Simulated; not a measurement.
# Vibrational modes of CSO

CSO in the trigonal space group R3m, with a = 6.499 Å and c = 5.983 Å. Drawn are three of the zone-centre modes. The arrows give direction and relative size of each atom's displacement. Modes computed with PBEsol by linear response, at the computed lattice constants.

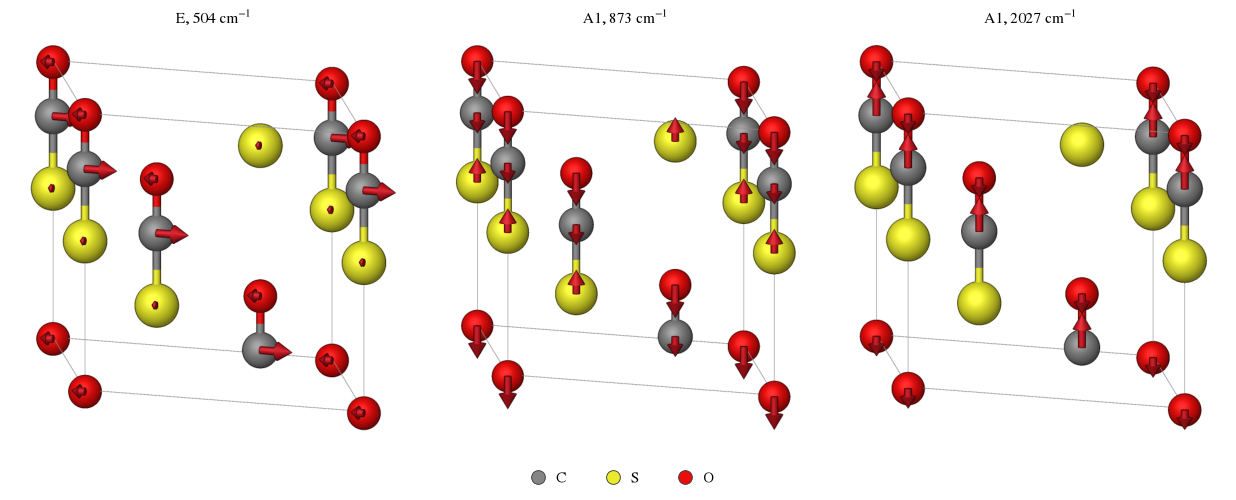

The E mode at 504 cm⁻¹ is twofold, so the motion can also point elsewhere; in it C has 76 % of the kinetic energy. The A1 mode at 873 cm⁻¹: S has 45 % of the kinetic energy. The A1 mode at 2027 cm⁻¹: C has 68 % of the kinetic energy. It absorbs infrared light. For polar vibrations these are the transverse frequencies; the longitudinal partner, which the crystal's own electric field lifts, lies higher.

The structure is taken as given: this run doesn't tell whether it is the form that the compound takes at room conditions.

Run time: 23 s on 2 threads of Arm Neoverse V2, shared host (DFPT phonons, PBEsol, CSO, 3 atoms, k-mesh 6×6×6, cutoff 420 eV).
